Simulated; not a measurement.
# Single-point calculation, with input and output: SnO$_{2}$

SnO$_{2}$ (9 atoms in the cell), computed with DFT LDA+D3(BJ), scalar-relativistic, plane waves, PAW, PAW set soft_1, no spin polarisation.

The structure derives from a Materials Project entry. Figures and captions count atoms from 1; the log counts them from 0 in places.

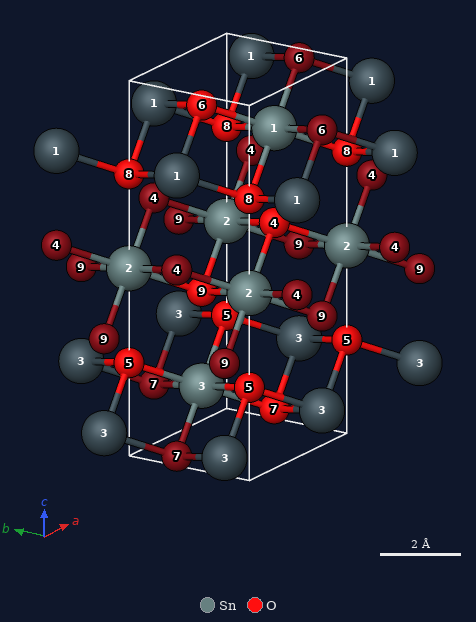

Fig. 1: The structure (ball-and-stick view of the cell of the calculation, set on other vectors, seen at an oblique angle; neighbours outside the cell are drawn fainter; atoms are numbered from 1 in the order of the input). An atom can appear more than once, as a periodic image. Near neighbours in the periodic cell (some may lie outside the picture): Sn has 6 O at 2.08 Å; O has 3 Sn at 2.08 Å.

**Input file**
```yaml
crystal:
  lattice:
    - [-3.2158867152, 0.0, 0.0]
    - [-1.6079433576, -2.7850395911, 0.0]
    - [0.0, 1.0e-10, 11.5154283105]
  atoms:
    - { symbol: Sn, position: [0.6666666667, 0.6666666667, 0.8333333333] }
    - { symbol: Sn, position: [0.0, 1.0, 0.5] }
    - { symbol: Sn, position: [0.3333333333, 0.3333333333, 0.1666666667] }
    - { symbol: O, position: [0.6666666667, 0.6666666667, 0.5815991507] }
    - { symbol: O, position: [1.0, 1.0, 0.2482658174] }
    - { symbol: O, position: [0.3333333333, 0.3333333333, 0.9149324841] }
    - { symbol: O, position: [0.6666666667, 0.6666666667, 0.0850675159] }
    - { symbol: O, position: [1.0, 1.0, 0.7517341826] }
    - { symbol: O, position: [0.3333333333, 0.3333333333, 0.4184008493] }
basis:
  ecutwfc: 520.0
kpoints:
  mp_grid: { grid: [10, 10, 3] }
hamiltonian:
  xc: lda
  pseudopotentials: { kind: paw, paw: { folder: soft_1 } }
  dispersion: d3bj
scf:
  occupations: { method: gaussian, width: 0.05 }
output:
  forces: true
  stress: true
  eigenvalues: true
  write_density: true
  write_potential: true
  elf: true
  volumetric_format: npy
```

Command:
```bash
dft run input.yaml --threads 2 --pin off --max-ram 4096MiB --backend cpu --events-out ev --progress --plain --runs-dir out
```

**What the program printed**
```
Warning: [file] the record states the generating functional pbe (its physics header spells it `PBE`), which answers neither for hamiltonian.xc's functional nor for the lda family's — results may be inconsistent (PPs are generated against a specific XC)
Warning: [file] the record states the generating functional pbe (its physics header spells it `PBE`), which answers neither for hamiltonian.xc's functional nor for the lda family's — results may be inconsistent (PPs are generated against a specific XC)
Warning: the engine holds no damping parameters fitted to this dispersion correction and functional, so the run takes those fitted to pbe (hamiltonian.dispersion, under Limitations)
Engine: dft, aarch64-unknown-linux-gnu
Pseudopotentials: kind: paw
Pseudopotential: Sn, paw, valence charge 14, recommended cutoff 420 eV (normal), [file]
Pseudopotential: O, paw, valence charge 6, recommended cutoff 420 eV (normal), [file]
Functional definition: SPW92
  exchange = slater_x
  correlation = pw_c
Crystal: 9 atoms, lattice volume = 103.136 Å³
Basis set: ecut = 520 eV, 2725 PW (Γ)
Bands: 48, of which v1, the nominal top of the filled ones, is band 39 counted from 1 (38 counted from 0)
Symmetry: 36 space group operations
Space group: R-3m (ITA 166), of the structure as read, at distance tolerance 4.7e-5 Å
k-points: 36 of 300
Non-local potential: Sn, projectors of the file, l = 0: 2, l = 1: 2, l = 2: 2, l = 3: 1
Non-local potential: O, projectors of the file, l = 0: 2, l = 1: 2, l = 2: 1
PAW form: soft (Blöchl's): semilocal exchange-correlation on the pseudo side does not see the compensation charge
PAW frozen core: Sn, regenerated for the run's functional, and the local potential with it (the file was generated under x = pbe(κ = 0.804, μ = 0.2195149727645171), c = pbe(β = 0.06672455060314922))
PAW frozen core: O, regenerated for the run's functional, and the local potential with it (the file was generated under x = pbe(κ = 0.804, μ = 0.2195149727645171), c = pbe(β = 0.06672455060314922))
PAW one-centre angular grid: Sn, 590 points (default); XC on 64 Gauss nodes
PAW one-centre angular grid: O, 110 points (default); XC on 64 Gauss nodes
Initial density: superposition of atomic densities (chi_scale 0.1, normalization cell, long waves kept (reshape's long-wave potential 0.02 eV rms))
Initial wavefunctions: pseudopotential atomic-orbital guess
Functional: x = slater, c = lda
SCF iter   1: F=—  HF=-20972.249818 eV  |F-HF|=—  |Δ(HF+E_count)|=         —  Δρ=6.59e-2  dr2=3.59e0  ethr=3.10e-3  ⟨swp⟩=6.2  Hψ=7180  notcnv=0  defer=3
preconditioner: auto → Resta (q_TF=auto, 2.604 Å⁻¹)  ε∞=3.7  [insulator: Δε(μ)=1.803 eV  Ē_g=19.578 eV  σ=0.050 eV  W_gap=1.00  n_scr=38 (ndim 8)  ℏωp=32.3 eV  f_vac=0.002  D(μ)=0.00/eV (n_scr^D=0)  ε∞_Penn≈3.7]
SCF iter   2: F=—  HF=-20971.468666 eV  |F-HF|=—  |Δ(HF+E_count)|=   7.81e-1  Δρ=3.46e-2  dr2=1.04e0  ethr=3.10e-3  ⟨swp⟩=3.0  Hψ=3635  notcnv=0  defer=109
SCF iter   3: F=—  HF=-20971.146704 eV  |F-HF|=—  |Δ(HF+E_count)|=   3.22e-1  Δρ=4.40e-3  dr2=2.11e-2  ethr=1.34e-3  ⟨swp⟩=2.3  Hψ=2486  notcnv=0  defer=109
SCF iter   4: F=—  HF=-20971.146332 eV  |F-HF|=—  |Δ(HF+E_count)|=   3.73e-4  Δρ=1.32e-3  dr2=1.49e-3  ethr=2.70e-5  ⟨swp⟩=2.3  Hψ=3012  notcnv=0  defer=109
SCF iter   5: F=—  HF=-20971.146670 eV  |F-HF|=—  |Δ(HF+E_count)|=   3.39e-4  Δρ=2.69e-4  dr2=1.06e-4  ethr=1.91e-6  ⟨swp⟩=2.0  Hψ=2285  notcnv=0  defer=109
SCF iter   6: F=—  HF=-20971.146683 eV  |F-HF|=—  |Δ(HF+E_count)|=   1.25e-5  Δρ=8.56e-5  dr2=4.52e-6  ethr=1.36e-7  ⟨swp⟩=2.4  Hψ=3005  notcnv=0  defer=109
SCF iter   7: F=—  HF=-20971.146680 eV  |F-HF|=—  |Δ(HF+E_count)|=   3.35e-6  Δρ=1.53e-5  dr2=1.76e-7  ethr=5.80e-9  ⟨swp⟩=2.1  Hψ=2936  notcnv=0  defer=109
SCF iter   8: F=-20971.146680 eV  HF=-20971.146680 eV  |F-HF|=1.38e-10  |Δ(HF+E_count)|=   1.64e-9  Δρ=1.46e-6  dr2=1.72e-9  ethr=1.28e-10  ⟨swp⟩=16.3  Hψ=13188  notcnv=0
SCF 1 converged in 8 iterations: F = -20971.146680 eV  dr2 = 1.72e-9
  greatest PAW one-centre occupation: 0.997 electrons in one spin orbital (limit 2), on the Sn atom at site 2 (counted from 0), in its partial waves of l = 2
```

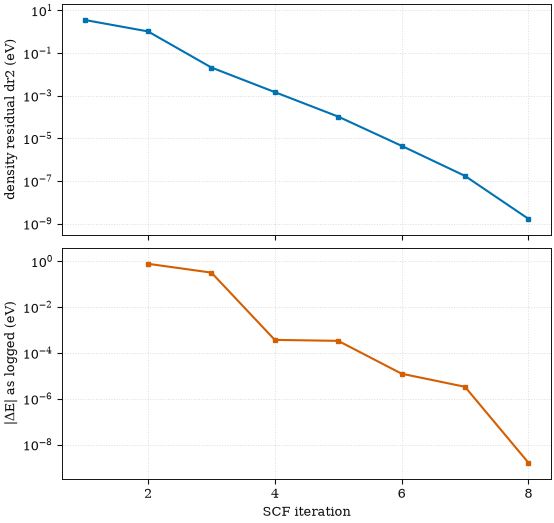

Fig. 2: Convergence of the self-consistent field: density residual dr2 and size of the energy change against the SCF iteration. The residual falls at every step.

```
SCF converged after 8 iterations
Free energy (F): -20971.146680 eV
Harris-Foulkes:  -20971.146680 eV  (|F-HF|=1.38e-10)
Internal energy: -20971.146680 eV  (E = F + TS)
E sigma→0 (E₀):  -20971.146680 eV
Fermi energy:    10.636634 eV
--- Per-component energies (eV) ---
  E_band       = -137.576979
  E_kinetic    = 1527.238406
  E_local      = -4597.492999  (includes V_loc(G=0)·N_el)
  E_nonlocal   = 777.562953
  E_hartree    = 2101.137113
  E_xc         = -797.346304
  E_vxc        = -787.669751  (∫ρ·V_xc dr)
  E_paw        = -13599.098176  (= ΣΔE_a)
  E_vpaw       = -1259.490743  (= ΣTr[D̂ρ^β])
  E_aug_tail   = 0.001515  (compensation charges beyond the density's cutoff)
  E_ewald      = -6382.926858
  E_disp       = -2.078531  (pairwise vdW)
  E_core_change = 1.856202  (= ΣΔE_core)
  E_smearing   = -0.000000  (= −TS)
  E_closure    = -0.000000  (closes the sum)
  Σ components = -20971.146680   (vs F -20971.146680, Δ=0.00e0)
--- Forces (eV/Å), atoms counted from 1 ---
  atom   1  Sn     0.00000000     0.00000000     0.00000000
  atom   2  Sn     0.00000000     0.00000000     0.00000000
  atom   3  Sn     0.00000000     0.00000000     0.00000000
  atom   4  O     -0.00000000     0.00000000     0.00429509
  atom   5  O     -0.00000000     0.00000000     0.00429509
  atom   6  O     -0.00000000     0.00000000     0.00429509
  atom   7  O     -0.00000000    -0.00000000    -0.00429509
  atom   8  O      0.00000000    -0.00000000    -0.00429509
  atom   9  O     -0.00000000    -0.00000000    -0.00429509
  max |Σ_I F_I| component: 3.08e-17 eV/Å
--- Stress (GPa, compression-positive) ---
        0.041649       0.000000      -0.000000
        0.000000       0.041649      -0.000000
        0.000000      -0.000000       0.030307
  P = ⅓ Tr σ = 0.0379 GPa (0.379 kbar)
--- Band table (eV; the first three rows and the last of 36) ---
  k-point 0: bands = ["-10.5277", "-10.5277", "-10.5160", "-10.1863", "-10.1863", "-10.1821", "-10.1821", "-10.1821", "-10.1821", "-9.9277", "-9.9277", "-9.9256", "-9.9256", "-9.9256", "-9.9256", "-8.8609", "-8.3761", "-8.3761", "-6.7098", "-6.7098", "-6.1084", "5.4900", "5.8433", "5.8433", "7.7402", "7.7402", "7.7402", "7.7402", "7.8432", "7.8432", "8.1572", "8.1572", "8.2272", "8.2272", "8.5295", "8.5295", "8.5295", "8.5295", "9.9252", "11.3481", "13.4912", "13.4912", "14.9560", "15.7776", "15.7776", "20.0568", "20.0568", "20.7434"]
  k-point 1: bands = ["-10.5319", "-10.5220", "-10.5176", "-10.1856", "-10.1856", "-10.1839", "-10.1839", "-10.1809", "-10.1809", "-9.9274", "-9.9274", "-9.9266", "-9.9266", "-9.9249", "-9.9249", "-8.8008", "-8.6282", "-8.1423", "-6.9780", "-6.4051", "-6.1867", "5.5205", "5.6299", "6.1073", "7.2871", "7.6707", "7.6707", "7.8657", "7.8657", "8.0231", "8.0231", "8.3432", "8.3432", "8.4553", "8.4553", "8.5658", "8.5658", "8.6055", "9.4213", "11.8754", "12.7352", "13.9401", "15.0872", "15.4145", "16.0084", "20.1542", "20.1542", "20.4153"]
  k-point 2: bands = ["-10.4750", "-10.4744", "-10.4579", "-10.2770", "-10.2741", "-10.2700", "-10.1626", "-10.1581", "-10.1577", "-9.9515", "-9.9495", "-9.9488", "-9.9284", "-9.9278", "-9.9255", "-8.7983", "-8.3164", "-8.3004", "-6.5456", "-6.5303", "-5.9578", "5.4594", "5.4948", "5.5186", "6.8422", "7.2931", "7.3102", "7.3592", "7.5839", "7.6467", "7.7570", "8.0487", "8.4632", "8.4690", "8.5432", "8.6398", "8.7712", "9.0227", "9.8667", "12.0775", "13.6944", "13.7175", "15.3728", "16.0464", "16.1123", "19.3528", "20.2162", "20.3501"]
  k-point 35: bands = ["-10.7847", "-10.7809", "-10.7772", "-10.5616", "-10.5595", "-10.5591", "-9.9914", "-9.9878", "-9.9856", "-9.9590", "-9.9572", "-9.9535", "-9.9015", "-9.8990", "-9.8955", "-6.4366", "-6.3966", "-6.3065", "-5.7874", "-5.7259", "-5.7002", "2.3401", "2.5003", "2.5822", "4.7165", "5.2277", "5.2684", "5.4292", "5.8377", "5.9586", "6.4584", "6.8553", "6.9169", "8.7925", "9.1523", "9.1863", "9.2397", "9.4695", "9.4781", "15.7761", "15.8014", "15.8161", "19.0026", "19.1052", "19.1113", "19.8694", "19.9216", "20.0904"]
```

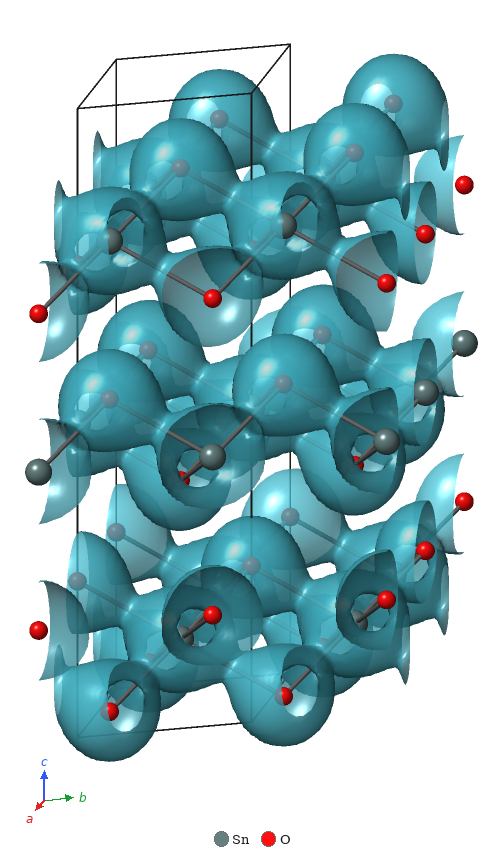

Fig. 3: Isosurface of the valence charge density (pseudo) at 0.5 e/Å³ (cyan), seen slightly off an axis. Sticks mark near contacts. The outline is the cell set on symmetry axes. At this value the density is joined into sheets; it holds about 80 % of the electrons treated as valence (semicore included). On the grid the lowest density along these lines, outside the cores, is 0.63 e/Å³ (Sn–O, 2.08 Å). In a PAW calculation such maps are meaningful between the atoms, not at the nuclei.

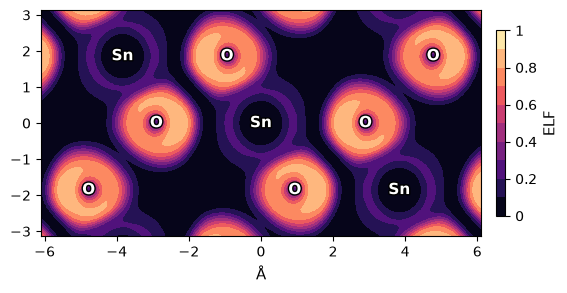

Fig. 4: ELF on the (110) plane of the conventional cell. Atoms in the plane: Sn and O. Sn–O (2.08 Å): the ELF is about 0.30 at the midpoint.

**Key numbers**

| quantity | value |
| --- | --- |
| outcome | converged |
| space group (tolerance 0.01 Å) | R-3m (166) |
| electrons treated | 78 |
| free energy | −20971.1467 eV |
| Fermi energy | 10.637 eV |
| gap on the k-point mesh | 1.42 eV |
| pressure | 0.04 GPa |
| largest force (length of the vector) | 0.004 eV/Å |
| hardware | 2 threads of Arm Neoverse V1, 24 GiB of memory available, shared host |
| wall time | 11 s (CPU time 21 s) |
| peak memory | 0.47 GiB |

**Notes**

Notes on the run: the PAW datasets were made with another functional; the dispersion correction has no parameters fitted for this combination and takes those fitted for PBE.
